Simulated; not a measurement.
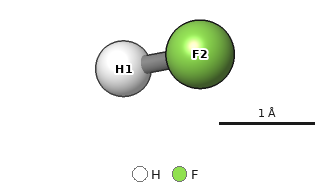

*The starting structure (ball-and-stick view, seen at a tilt; atoms are numbered from 1 in the order of the input).*

**Geometry relaxation of HF**

HF, computed with RKS PBE0-D4/def2-TZVP.

Figures and captions count atoms from 1; the log counts them from 0 in places.

## The input
```yaml
crystal:
  periodic: [false, false, false]
  atoms:
    - {symbol: H, position_ang: [0.258980, 2.602384, -0.616395]}
    - {symbol: F, position_ang: [0.169639, 2.717571, -1.570019]}
basis:
  gaussian: {orbitals: def2-TZVP}
hamiltonian: {xc: pbe0, dispersion: d4}
relax: {f_tol: 0.005, max_steps: 200}
```

Run on 4 threads of Intel Xeon @ 2.50GHz, 180 GiB of memory available, shared host.

Launched with:
```bash
dft run in.yaml --threads 4 --pin off --events-out ev --progress --plain --max-ram 9574MiB
```

## The program's output
```
Functional definition: PBE0
  name "PBE0"
  cite "Adamo & Barone, J. Chem. Phys. 110, 6158 (1999) doi:10.1063/1.478522"
  cite "Perdew, Burke & Ernzerhof, Phys. Rev. Lett. 77, 3865 (1996) doi:10.1103/PhysRevLett.77.3865"
  parent pbe
  parameter a = 0.25
  parameter kappa = 0.804
  parameter beta = 0.06672455060314922
  exchange = (1 - a)*pbe_x(kappa = kappa, mu = beta*pi^2/3) + a*exact_x
  correlation = pbe_c(beta = beta)
200 factors; their error is unknown
mean field evaluation 1: about -2730.3545 eV, gradient 3.1e1 eV
mean field evaluation 2: about -2728.9051 eV, gradient 4.7e1 eV
mean field evaluation 4: about -2731.7347 eV, gradient 1.5e-1 eV
mean field evaluation 8: about -2731.7473 eV, gradient 1.4e-3 eV
mean field -2731.74725463 eV, -100.3898599628 hartree, gradient 7.5e-6 eV, S^2 0.000000; 0 other end points of the search recorded, 0 dependent functions left out
the calculation of the forces begins
reference -2731.74726366 eV, -100.3898602947 hartree; 5, 5 occupied and 32, 32 virtual orbitals, 200 factors
relax step   1: F+E_penalty+E_count = -2731.74878252 eV  Δ(F+E_penalty+E_count) = +0.000e0 eV  max|allowed force component| = 2.285e0 eV/Å  Δτ_max = 0.0000 Å  (21 SCF iters, accepted)
these checks for a lower state are left out or cut short: starts, cluster_reference, orbital_swaps, neighbouring_geometries, increment
200 factors; their error is unknown
mean field evaluation 16: about -2731.7986 eV, gradient 1.9e-1 eV
mean field -2731.79858582 eV, -100.3917463494 hartree, gradient 2.5e-5 eV, S^2 0.000000; 0 other end points of the search recorded, 0 dependent functions left out
the calculation of the forces begins
reference -2731.79859441 eV, -100.3917466650 hartree; 5, 5 occupied and 32, 32 virtual orbitals, 200 factors
relax step   2: F+E_penalty+E_count = -2731.80010248 eV  Δ(F+E_penalty+E_count) = -5.132e-2 eV  max|allowed force component| = 5.927e-1 eV/Å  Δτ_max = 0.0172 Å  (24 SCF iters, accepted)
these checks for a lower state are left out or cut short: starts, cluster_reference, orbital_swaps, neighbouring_geometries, increment
200 factors; their error is unknown
mean field -2731.80165217 eV, -100.3918590355 hartree, gradient 2.5e-5 eV, S^2 0.000000; 0 other end points of the search recorded, 0 dependent functions left out
the calculation of the forces begins
reference -2731.80166059 eV, -100.3918593448 hartree; 5, 5 occupied and 32, 32 virtual orbitals, 200 factors
relax step   3: F+E_penalty+E_count = -2731.80316505 eV  Δ(F+E_penalty+E_count) = -3.063e-3 eV  max|allowed force component| = 7.586e-2 eV/Å  Δτ_max = 0.0058 Å  (25 SCF iters, accepted)
these checks for a lower state are left out or cut short: starts, cluster_reference, orbital_swaps, neighbouring_geometries, increment
200 factors; their error is unknown
mean field evaluation 32: about -2731.8017 eV, gradient 1.9e-1 eV
mean field -2731.80169284 eV, -100.3918605302 hartree, gradient 2.5e-5 eV, S^2 0.000000; 0 other end points of the search recorded, 0 dependent functions left out
the calculation of the forces begins
reference -2731.80170129 eV, -100.3918608405 hartree; 5, 5 occupied and 32, 32 virtual orbitals, 200 factors
relax step   4: F+E_penalty+E_count = -2731.80320629 eV  Δ(F+E_penalty+E_count) = -4.124e-5 eV  max|allowed force component| = 2.872e-2 eV/Å  Δτ_max = 0.0009 Å  (25 SCF iters, accepted)
these checks for a lower state are left out or cut short: starts, cluster_reference, orbital_swaps, neighbouring_geometries, increment
200 factors; their error is unknown
mean field -2731.80169997 eV, -100.3918607921 hartree, gradient 2.5e-5 eV, S^2 0.000000; 0 other end points of the search recorded, 0 dependent functions left out
the calculation of the forces begins
reference -2731.80170840 eV, -100.3918611022 hartree; 5, 5 occupied and 32, 32 virtual orbitals, 200 factors
relax step   5: F+E_penalty+E_count = -2731.80321326 eV  Δ(F+E_penalty+E_count) = -6.969e-6 eV  max|allowed force component| = 6.903e-5 eV/Å  Δτ_max = 0.0002 Å  (25 SCF iters, accepted)
200 factors; their error is unknown
mean field evaluation 64: about -2731.8017 eV, gradient 6.9e-6 eV
```

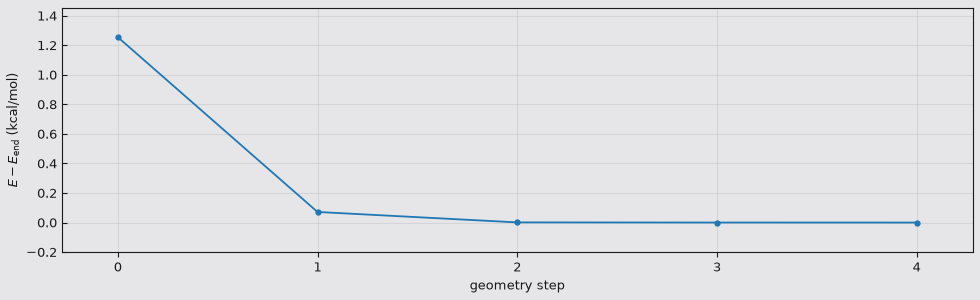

*Progress of the relaxation, step by step (the first geometry is step 0 here and step 1 in the log).*

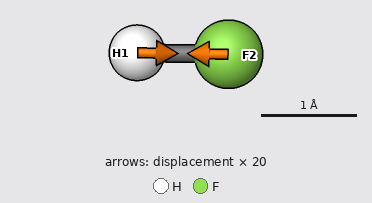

*The starting structure with the displacements as orange arrows, magnified 20 times (ball-and-stick view, seen at a tilt). The two geometries are laid on each other by the best rigid fit.*

The largest moves after the best rigid fit, 0.022 Å, are those of H1 and F2. Largest moves by element: H 0.022 Å, F 0.022 Å. Among the contacts that change: H1–F2 0.965 → 0.920 Å. The energy falls by 1.26 kcal/mol in 4 geometry steps. The largest force component goes from 2.3 to under 0.0001 eV/Å. (Atoms are counted from 1 in the order of the input.)

```
mean field -2731.80169997 eV, -100.3918607921 hartree, gradient 2.5e-5 eV, S^2 0.000000; 1 other end points of the search recorded, 0 dependent functions left out
the calculation of the forces begins
reference -2731.80170840 eV, -100.3918611022 hartree; 5, 5 occupied and 32, 32 virtual orbitals, 200 factors
Total energy: -2731.80322170 eV, -100.3919167147 hartree
Atom 0 at     0.256913     2.605049    -0.638462 Å, force    -0.000006     0.000008    -0.000069 eV/Å
Atom 1 at     0.171706     2.714906    -1.547952 Å, force     0.000006    -0.000008     0.000069 eV/Å
Dipole moment:     0.037120    -0.047859     0.396222 e Å
```

## Trajectory as extended XYZ (Å, eV, eV/Å), 5 frames, from step=1 to step=5
```
2
Properties=species:S:1:pos:R:3:forces:R:3 step=1 energy=-2731.74878
H     0.2590    2.6024   -0.6164   -0.2141   0.2760  -2.2851
F     0.1696    2.7176   -1.5700    0.2141  -0.2760   2.2851
2
Properties=species:S:1:pos:R:3:forces:R:3 step=2 energy=-2731.80010
H     0.2574    2.6044   -0.6334   -0.0555   0.0716  -0.5927
F     0.1712    2.7155   -1.5530    0.0555  -0.0716   0.5927
2
Properties=species:S:1:pos:R:3:forces:R:3 step=3 energy=-2731.80316
H     0.2569    2.6051   -0.6391    0.0071  -0.0092   0.0759
F     0.1718    2.7148   -1.5473   -0.0071   0.0092  -0.0759
2
Properties=species:S:1:pos:R:3:forces:R:3 step=4 energy=-2731.80321
H     0.2569    2.6050   -0.6382   -0.0027   0.0035  -0.0287
F     0.1717    2.7149   -1.5482    0.0027  -0.0035   0.0287
2
Properties=species:S:1:pos:R:3:forces:R:3 step=5 energy=-2731.80321
H     0.2569    2.6050   -0.6385    0.0000   0.0000  -0.0001
F     0.1717    2.7149   -1.5480    0.0000   0.0000   0.0001
```

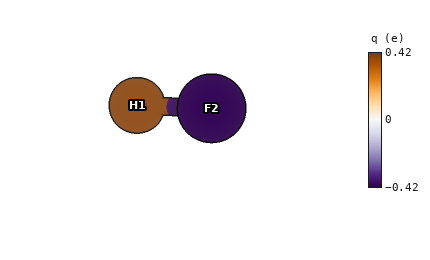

*Mulliken charges, as the colour of each atom (ball-and-stick view, seen at a tilt; atoms are numbered from 1 in the order of the input; Mulliken charges depend strongly on the basis).*

By element: H +0.40 and F −0.40 e.

## Summary

```csv
quantity,value
outcome,converged
total energy,−2731.8032 eV
mean-field energy,−2731.8017 eV
dispersion energy,−0.0015 eV
SCF solution under orbital rotations,stable
largest force (length of the vector) at the end,under 0.001 eV/Å
dipole moment,1.93 D
wall time,2 s (CPU time 3.5 s)
peak memory,0.55 GiB
```
